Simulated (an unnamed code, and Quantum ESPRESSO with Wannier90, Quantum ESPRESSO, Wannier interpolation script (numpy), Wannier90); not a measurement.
**HfBe2 in the unnamed code and in Quantum ESPRESSO with Wannier90**

The same cell of HfBe2 goes through two programs. Which numbers are robust?

Calculated with the unnamed code, and Quantum ESPRESSO with Wannier90; PBE, plane waves, spinors with spin–orbit coupling; Wannier interpolation.

## Step 1: The structure

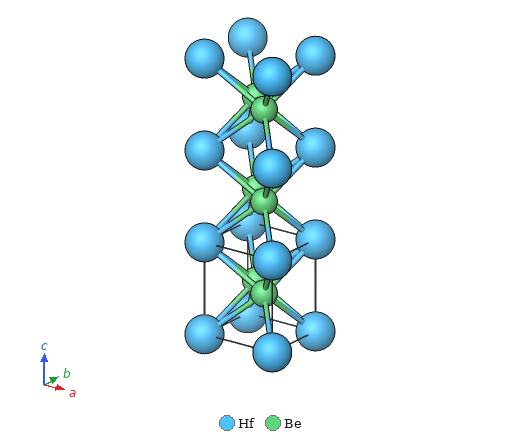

Start, viewed slightly off an axis; hafnium blue, beryllium green. 1×1×3 cells are drawn. Some periodic images of atoms are drawn too.

The cell is taken from the Materials Project. The cell comes from a database of computed structures and need not be a phase that has been made.

## Step 2: Self-consistent run, the unnamed code

A spin Hall current needs spin–orbit coupling here, so the states are spinors from the start. The run fixes the density and the energy scale for the windows of the Wannier step. A path through the zone is solved too, as a test for the model.

The input, input.yaml:

```yaml
crystal:
  lattice:
    - [3.7795013321, 0.0, 0.0]
    - [-1.8897506661, 3.2731441672, 0.0]
    - [0.0, 0.0, 3.1699582]
  atoms:
    - { symbol: Hf, position: [0.0, 0.0, 0.0] }
    - { symbol: Be, position: [0.33333333, 0.66666667, 0.5] }
    - { symbol: Be, position: [0.66666667, 0.33333333, 0.5] }
kpoints:
  mp_grid: { grid: [6, 6, 7] }
  band_path:
    path:
      - [0.0, 0.0, 0.0]
      - [0.5, 0.0, 0.0]
      - [0.3333333333, 0.3333333333, 0.0]
      - [0.0, 0.0, 0.0]
      - [0.0, 0.0, 0.5]
      - [0.5, 0.0, 0.5]
    npoints: 15
scf:
  occupations: { method: fermi_dirac, width: 0.05 }
  n_extra_bands: 28
  max_iter: 120
hamiltonian:
  xc: pbe
magnetization:
  noncollinear: true
  spin_orbit: true
output:
  write_bands: true
  eigenvalues: true
checkpoint:
  write: ck
```

The run is started by

```
$ dft run input.yaml --threads 4 --pin off --max-ram 9216MiB --backend cpu --events-out ev --progress --plain --runs-dir out
```

Numbers of over 12 decimals in the logs are rounded to 6 here.

The log of the run:

```text
scf.n_extra_bands = 28 over 30 filled bands (N_el = 30.0): the run solves 58 bands
Engine: dft, aarch64-unknown-linux-gnu
Pseudopotentials: kind: paw_fr
Pseudopotential: Hf, paw_fr, valence charge 26, recommended cutoff 420 eV (normal), Hf.paw#standard-fr
Pseudopotential: Be, paw_fr, valence charge 2, recommended cutoff 420 eV (normal), Be.paw#standard-fr
Functional definition: PBE
[...]
k-point 0: bands = [... 26 lower, 12.5758, 12.5758, 13.1085, 13.1085, 17.2893, 17.2893, 18.0074, 18.0074, ... 24 higher]
  k-point 1: bands = [... 26 lower, 12.8540, 12.8540, 12.9354, 12.9354, 16.2474, 16.2474, 16.5495, 16.5495, ... 24 higher]
  k-point 2: bands = [... 26 lower, 13.4908, 13.4908, 13.6759, 13.6759, 14.7798, 14.7798, 14.9800, 14.9800, ... 24 higher]
  k-point 27: bands = [... 26 lower, 12.2845, 12.2845, 12.6954, 12.6954, 12.8090, 12.8090, 16.9178, 16.9178, ... 24 higher]
[key lines of the parts left out:]
SCF converged after 8 iterations
Magnetization: |M| = 0.0000 μB,  M = (+0.0000, +0.0000, +0.0000) μB
Free energy (F): -15926.040248 eV
Fermi energy:    13.486776 eV
```

Wall time 9.4 s (4 threads of Arm Neoverse V1, shared host); peak memory 0.54 GiB.

Numbers from this step:

```
Fermi energy : 13.49 eV
```

The run, held to time reversal, converged; its Fermi energy lies at 13.49 eV on this program's zero.

## Step 3: The Wannier set

The dense sums are done on a tight-binding model made from this coarse mesh. The frozen window covers the Fermi energy, where the model has to be best; the outer window reaches high to give the trial orbitals states to project on.

Trial orbitals: Hf 6s, Hf 6p, Hf 5d, Be 2s and Be 2p (34 spinor functions). The windows are counted from the Fermi energy of the run before: outer to 44.8 eV above it, frozen to 3.0 eV.

input.yaml, the sections that differ from step 2:

```yaml
kpoints:
  mp_grid: { grid: [6, 6, 7] }
checkpoint:
  read: ck
output:
  wannier:
    kmesh: [4, 4, 4]
    projections:
      - { species: Hf, l: s, shell: 6 }
      - { species: Hf, l: p, shell: 6 }
      - { species: Hf, l: d, shell: 5 }
      - { species: Be, l: s, shell: 2 }
      - { species: Be, l: p, shell: 2 }
    seedname: w
    disentanglement:
      window: [5.34, 58.32]
      frozen_window: [5.34, 16.49]
      conv_tol: 1.0e-07
      mix: 1.0
    minimise: true
    conv_tol: 1.0e-05
    max_iter: 1500
    write_tb: true
# crystal, scf, hamiltonian, magnetization: as in step 2
```

The log of the run:

```text
Hf: the file doesn't list 6p, so it is added from the neutral free atom; the dataset's partial waves leave at most 7.4e-4 of an orbital's norm unspanned inside its sphere
Be: the file doesn't list 2p, so it is added from the neutral free atom; the dataset's partial waves leave at most 6.6e-4 of an orbital's norm unspanned inside its sphere
[...]
Crystal: 3 atoms, lattice volume = 39.215 Å³
[...]
WARN: <dir> 2294 periodic images of 2274 elements of H(R) lie 4.88e-4 to 1.95e-3 Å beyond their element's nearest image, near the 9.77e-4 Å window within which an element is shared among its images; whether they share it moves the interpolated H(k) by 5.0e-2 eV (Frobenius norm, root mean square over the Brillouin zone); at the model's own mesh points H(k) does not change
[key lines of the parts left out:]
SCF converged after 2 iterations
Magnetization: |M| = 0.0000 μB,  M = (+0.0000, +0.0000, +0.0000) μB
Free energy (F): -15926.040248 eV
Fermi energy:    13.486776 eV
```

Run time: 31 s. Hardware: 4 threads; peak memory 0.78 GiB.

Numbers from this step:

| Property | Result |
| --- | --- |
| gauge-invariant spread | 26.31 Å² |
| total spread | 34.13 Å² |
| line searches of the spread | 48 |
| subspace iterations | 105 |
| mean miss of frozen states between mesh points | 0.02271 eV |

## Step 4: Interpolation on dense meshes

Now the model is summed over the zone. Several meshes show the convergence; the finer ones use the symmetry of the state to skip equivalent points.

A script picks the subspace from the projections, lowers the spread by a short descent, and takes spin and orbital operators from the orthonormalised projections. Pairs of states closer than 0.02 eV are damped in the spin and orbital sums (the key broadening serves the optics alone). Meshes are rounded to multiples of the Wannier mesh, and the results are averaged over the point group, which imposes its zeros and equalities. The tops of the windows are set anew from the energies on the Wannier mesh. The key l_leaves_out drops the listed p shells from the orbital operator. 

The input, berry.in:

```
seed = w
model = projections
fermi_energy = 13.48678
temperature = 300
threads = 4
electrons = 8
meshes = 24 24 24  52 52 52  76 76 76
reduce_mesh = true
outer_window = 5.34 56.71
frozen_window = 5.34 16.49
subspace_iterations = 15
spread_steps = 150
start = atomic
l_leaves_out = 2 6 7  # p shells of the metals
broadening = 0.1
bands_file = bands.tsv
path = 0 0 0  0.5 -0 0  0.33333333 0.33333333 0  0 0 0  0 0 0.5  0.5 -0 0.5
check_window = 1.5
```

The run is started by

```
$ python berry.py berry.in
```

The log of the run:

```text
Wannier interpolation of Berry-phase quantities

 bands 114, functions 34, k-points 64 (4 4 4), neighbours 8
 states in the outer window: 74 to 90; frozen: 8 to 16
 subspace: Omega_I = 26.4774 A^2 after 15 iterations; least singular value of the projections 7.16e-02; spread descent 150 steps; share on the trial orbitals 0.9838
 total spread 33.9404 A^2
   n      centre (A)                     spread (A^2)
   1    0.8223    0.1642   -0.0008     1.2132
   2   -0.2668   -0.7947    0.0011     1.2129
   3    0.0056    0.0040   -0.8239     1.1908
   4    0.0000   -0.0005   -0.8240     1.1908
   5   -0.7648    0.3492    0.0005     1.2134
   6    0.6770   -0.5014    0.0015     1.2118
[...]
sums are averaged over 48 operations of the point group (24 with time reversal)
 Fermi level of the model for 8 electrons at 300 K: 13.5068 eV (+20 meV from the typed one)

 bands on the path within 1.5 eV of the Fermi level: miss against the run's own, r.m.s. 30.7 meV, largest 128 meV (630 levels)
 model ready after 23 s

 anomalous Hall conductivity at the Fermi level (S/cm)
   mesh            T = 0: yz          zx          xy    |  T: yz          zx          xy       seconds   points summed
   24   24   24          0.0         0.0         0.0  |         0.0         0.0         0.0       9.3     13824
   52   52   52          0.0         0.0         0.0  |         0.0         0.0         0.0       6.4      9408
   76   76   76          0.0         0.0         0.0  |         0.0         0.0         0.0      17.0     25600
 mesh 24 24 24: spin Hall z:xy x:yz y:zx    -127.4    -193.5    -421.4; orbital    1648.2    1770.1    2340.2; Nernst   0.000   0.000   0.000
 mesh 52 52 52: spin Hall z:xy x:yz y:zx    -114.0    -197.5    -390.0; orbital    1658.0    1771.5    2341.6; Nernst   0.000   0.000   0.000
 mesh 76 76 76: spin Hall z:xy x:yz y:zx    -114.0    -195.8    -412.6; orbital    1655.3    1771.5    2344.5; Nernst   0.000   0.000   0.000
 largest part removed by the averaging on the shifted mesh 24 24 24 (noise of model and mesh): ahc 3, shc 18, ohc 11

 at the Fermi level, T = 300 K: states below 8.000, density of states 1.617 /eV a cell
[...]
plasma energies xx yy zz (eV):    4.716    4.716    5.996
[...]
spin Hall conductivity ((hbar/e) S/cm); rows current, columns field
   x         0.0        0.0        0.0
             0.0        0.0     -195.8
             0.0      412.6        0.0
   y         0.0        0.0      195.8
             0.0        0.0        0.0
          -412.6        0.0        0.0
   z         0.0     -114.0        0.0
           114.0        0.0        0.0
             0.0        0.0        0.0
 orbital (atom-centred) Hall conductivity ((hbar/e) S/cm); rows current, columns field
   x         0.0        0.0        0.0
             0.0        0.0     1771.5
             0.0    -2344.5        0.0
   y         0.0        0.0    -1771.5
             0.0        0.0        0.0
          2344.5        0.0        0.0
   z         0.0     1655.3        0.0
         -1655.3        0.0        0.0
             0.0        0.0        0.0
[...]
done after 56 s
```

Elapsed: 56 s, on 4 threads; peak memory 0.54 GiB.

Counting electrons on the dense mesh moves the Fermi energy by +20 meV from the typed one; the mesh and smearing of the self-consistent run and the miss of the model all enter. All sums of the script use the moved value.

The model follows the run's bands within 1.5 eV of the Fermi energy to 31 meV r.m.s. and 128 meV at worst, inside the 50 and 400 meV that were set as limits.

On the meshes from coarse to fine the spin Hall component z:xy at 300 K reads -127, -114 and -114 (hbar/e) S/cm. The last step changes it by under 1 %.

T = 300 K, mesh [76, 76, 76]. The spin Hall conductivity by shift of the Fermi energy, zero at the neutral filling; values in (hbar/e) S/cm:

```csv
shift of the Fermi energy (eV),z:xy,x:yz,y:zx
-1.4,240,219,270
-1.2,481,345,465
-1.0,272,479,595
-0.8,-175,581,795
-0.6,-57.2,483,550
-0.4,267,132,-70
-0.2,-156,-190,-452
0.0,-114,-196,-413
0.2,-74.8,-144,-322
0.4,-79.5,-128,-234
0.6,-116,-143,-217
0.8,-192,-173,-231
1.0,-371,-220,-280
1.2,-656,-322,-404
1.4,-761,-442,-547
```

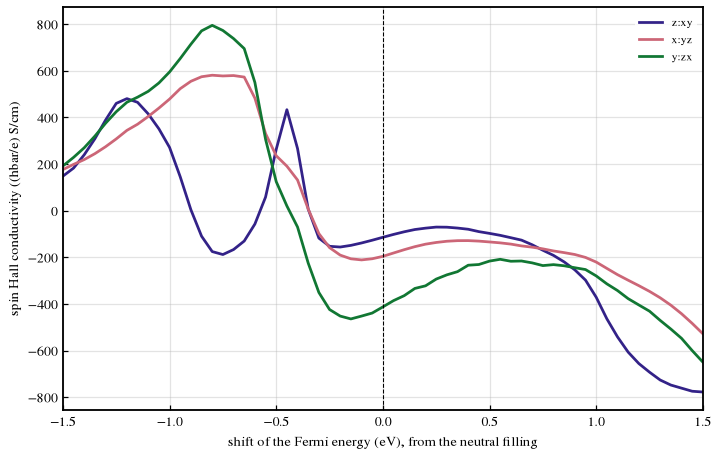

Spin Hall conductivity against shift of the Fermi energy.

## Step 5: Self-consistent run, Quantum ESPRESSO

The second program starts from the same cell.

The input, scf.in:

```
&control
  calculation = 'scf', prefix = 'w', outdir = './tmp', pseudo_dir = './pseudo'
/
&system
  ibrav = 0, nat = 3, ntyp = 2
  ecutwfc = 75
  occupations = 'smearing', smearing = 'fd', degauss = 0.003675
  nbnd = 49
  noncolin = .true., lspinorb = .true.
/
&electrons
  conv_thr = 1e-09, mixing_beta = 0.4, mixing_mode = 'plain', electron_maxstep = 100
/
CELL_PARAMETERS angstrom
 3.77950133 0.00000000 0.00000000
 -1.88975067 3.27314417 0.00000000
 0.00000000 0.00000000 3.16995820
ATOMIC_SPECIES
 Hf 1.0 Hf.upf
 Be 1.0 Be.upf
ATOMIC_POSITIONS crystal
 Hf 0.00000000 0.00000000 0.00000000
 Be 0.33333333 0.66666667 0.50000000
 Be 0.66666667 0.33333333 0.50000000
K_POINTS automatic
 6 6 7 0 0 0
```

The run is started by

```
$ OMP_NUM_THREADS=1 mpirun -n 4 pw.x -nk 4 -in scf.in > scf.out
```

The log of the run:

```text
[excerpt: banner, timings and solver notes left out]
Program PWSCF v.7.5 starts
     bravais-lattice index     =            0
     lattice parameter (alat)  =       7.1422  a.u.
     unit-cell volume          =     264.6365 (a.u.)^3
     number of atoms/cell      =            3
     number of atomic types    =            2
     number of electrons       =        20.00
     number of Kohn-Sham states=           49
[...]
Called by electrons:
     Called by c_bands:
     Called by *egterg:
     Called by h_psi:
     General routines
     Parallel routines
=------------------------------------------------------------------------------=
   JOB DONE.
=------------------------------------------------------------------------------=
=------------------------------------------------------------------------------=
   JOB DONE.
=------------------------------------------------------------------------------=
[key lines of the parts left out:]
!    total energy              =    -168.92673964 Ry
the Fermi energy is    10.7401 ev
convergence has been achieved in   8 iterations
```

Read from the output:

| Item | Value |
| --- | --- |
| Fermi energy | 10.74 eV |

The run, held to time reversal, converged; its Fermi energy lies at 10.74 eV on this program's zero.

## Step 6: States on the Wannier mesh

This interface needs every point of a uniform mesh, without symmetry, and many empty states for the outer window.

The input, nscf.in:

```
&control
  calculation = 'nscf', prefix = 'w', outdir = './tmp', pseudo_dir = './pseudo', verbosity = 'low'
/
&system
  ibrav = 0, nat = 3, ntyp = 2
  ecutwfc = 75
  occupations = 'smearing', smearing = 'fd', degauss = 0.003675
  nbnd = 82
  noncolin = .true., lspinorb = .true.
  nosym = .true., noinv = .true.
/
&electrons
  conv_thr = 1e-09, mixing_beta = 0.4, mixing_mode = 'plain', electron_maxstep = 100, diago_full_acc = .true.
/
CELL_PARAMETERS angstrom
 3.77950133 0.00000000 0.00000000
 -1.88975067 3.27314417 0.00000000
 0.00000000 0.00000000 3.16995820
ATOMIC_SPECIES
 Hf 1.0 Hf.upf
 Be 1.0 Be.upf
ATOMIC_POSITIONS crystal
 Hf 0.00000000 0.00000000 0.00000000
 Be 0.33333333 0.66666667 0.50000000
 Be 0.66666667 0.33333333 0.50000000
K_POINTS crystal
64
 0.0000000000 0.0000000000 0.0000000000 0.01562500
 0.0000000000 0.0000000000 0.2500000000 0.01562500
 0.0000000000 0.0000000000 0.5000000000 0.01562500
 ... (the rest of the uniform mesh)
```

The run is started by

```
$ OMP_NUM_THREADS=1 mpirun -n 4 pw.x -nk 4 -in nscf.in > nscf.out
```

The log of the run:

```text
[excerpt: banner, timings and solver notes left out]
[banner, memory and clock lines left out]
     bravais-lattice index     =            0
     lattice parameter (alat)  =       7.1422  a.u.
     unit-cell volume          =     264.6365 (a.u.)^3
     number of atoms/cell      =            3
     number of atomic types    =            2
     number of electrons       =        20.00
     number of Kohn-Sham states=           82
     kinetic-energy cutoff     =      75.0000  Ry
     charge density cutoff     =     300.0000  Ry
[...]
31.7563  31.7563  32.0417  32.0417  33.3496  33.3496  35.4722  35.4722
    36.5655  36.5655  36.9153  36.9153  38.8620  38.8620  41.2366  41.2366
    41.5299  41.5299  42.3290  42.3290  42.5509  42.5509  44.1272  44.1272
    45.4763  45.4763  46.8202  46.8202  47.4376  47.4376  47.7427  47.7427
    49.4931  49.4931
     the Fermi energy is    10.8525 ev
     (compare with:    10.7401 eV, computed in scf)
     XML data file, pseudopotentials, collected wavefunctions
```

Hardware: 4 MPI ranks.

## Step 7: The interface to Wannier90

Overlaps between neighbouring points give spreads and the position operator; the spin matrices serve the spin current.

The input, pw2wan.in:

```
&inputpp
  outdir = './tmp', prefix = 'w', seedname = 'w'
  write_mmn = .true., write_amn = .true., write_spn = .true., spn_formatted = .true.
/
```

The run is started by

```
$ OMP_NUM_THREADS=1 mpirun -n 4 pw2wannier90.x -in pw2wan.in > pw2wannier90.out
```

The log of the run:

```text
[excerpt: banner, timings and solver notes left out]
[banner, memory and clock lines left out]
     Reading nscf_save data
     ./tmp/w.save/
     IMPORTANT: XC functional enforced from input :
     Exchange-correlation= PBE
                           (   1   4   3   4   0   0   0)
     Any further DFT definition will be discarded
     Please, verify this is what you really want
     Reading collected, re-writing distributed wavefunctions
      Spin CASE ( non-collinear )
  Wannier mode is: standalone
  -----------------
  *** Reading nnkp
  -----------------
[...]
0.000000    0.000000    0.000000  1  1  1    1.000000
[... cut ...]
  *** Compute  A projections
  Number of local k points =       64
  AMN calculated
  ---------------
  *** Compute  M
  ---------------
  Number of local k points =       64
  MMN calculated
  ------------------
  *** Compute  Spin
  ------------------
  Number of local k points =       64
  SPIN calculated
  *** Orbital terms are not computed
  *** SHC terms are not computed
  ----------------
  *** Write bands
  ----------------
  *** Plot info is not printed
  *** Parity info is not printed
  ------------
  *** Stop pp
  ------------
     Internal routines:
     Internal routines:
```

## Step 8: Wannier90

The subspace is chosen for smoothness across the zone with the frozen states kept; with no localisation steps the functions are the projections of the trial orbitals on that subspace.

The input, w.win:

```
num_wann = 34
num_bands = 70
exclude_bands = 1-12
dis_win_max = 46.69
dis_froz_max = 13.74
dis_num_iter = 100
dis_conv_tol = 1e-7
dis_mix_ratio = 0.8
num_iter = 0
conv_tol = 1e-6
conv_window = 4
num_print_cycles = 50
guiding_centres = true
spinors = true
spn_formatted = true
write_u_matrices = true
begin projections
f=0.000000,0.000000,0.000000:s;p;d
f=0.333333,0.666667,0.500000:s;p
f=0.666667,0.333333,0.500000:s;p
end projections
begin unit_cell_cart
ang
 3.77950133 0.00000000 0.00000000
 -1.88975067 3.27314417 0.00000000
 0.00000000 0.00000000 3.16995820
end unit_cell_cart
begin atoms_frac
Hf 0.00000000 0.00000000 0.00000000
Be 0.33333333 0.66666667 0.50000000
Be 0.66666667 0.33333333 0.50000000
end atoms_frac
mp_grid = 4 4 4
begin kpoints
 0.0000000000 0.0000000000 0.0000000000
 0.0000000000 0.0000000000 0.2500000000
 0.0000000000 0.0000000000 0.5000000000
 ... (the rest of the uniform mesh)
end kpoints
```

The run is started by

```
$ OMP_NUM_THREADS=1 mpirun -n 4 wannier90.x w > wannier90.out
```

The log of the run:

```text
[excerpt: banners, tables of k-points and intermediate centres left out]
                                    SYSTEM
                                    ------
                              Lattice Vectors (Ang)
                    a_1     3.779501   0.000000   0.000000
                    a_2    -1.889751   3.273144   0.000000
                    a_3     0.000000   0.000000   3.169958
                   Unit Cell Volume:      39.21509  (Ang^3)
                        Reciprocal-Space Vectors (Ang^-1)
                    b_1     1.662438   0.959809  -0.000000
[...]
 All done: wannier90 exiting
```

This step gave:

- gauge-invariant spread: 28.75 Å²
- diagonal spread: 0.001125 Å²
- off-diagonal spread: 21.42 Å²
- total spread: 50.17 Å²

Interpolated by postw90 (geninterp) along a path through the zone, the model misses the run's bands near the Fermi energy by 26 meV r.m.s. (107 meV at most).

[end of part 1 of 2]

[Logs and program files are shortened in this print: banners, set-up blocks, solver, clock and traceback lines can be left out without a mark of their own.]

[Logs are printed without paths, hosts, clocks, repeated set-up lines and the standing remarks that a program may print on its own settings, such as how far it seeks lower states.]

[Hosts, paths, dates, database ids (printed as entryN), source tags and the programs' standing remarks are cut or masked in the printed files.]

[Where a cell is said to come from a database of computed structures, the database is the Materials Project.]

[Lattice constants of own cells that a recipe calls measured were typed without a cited source.]
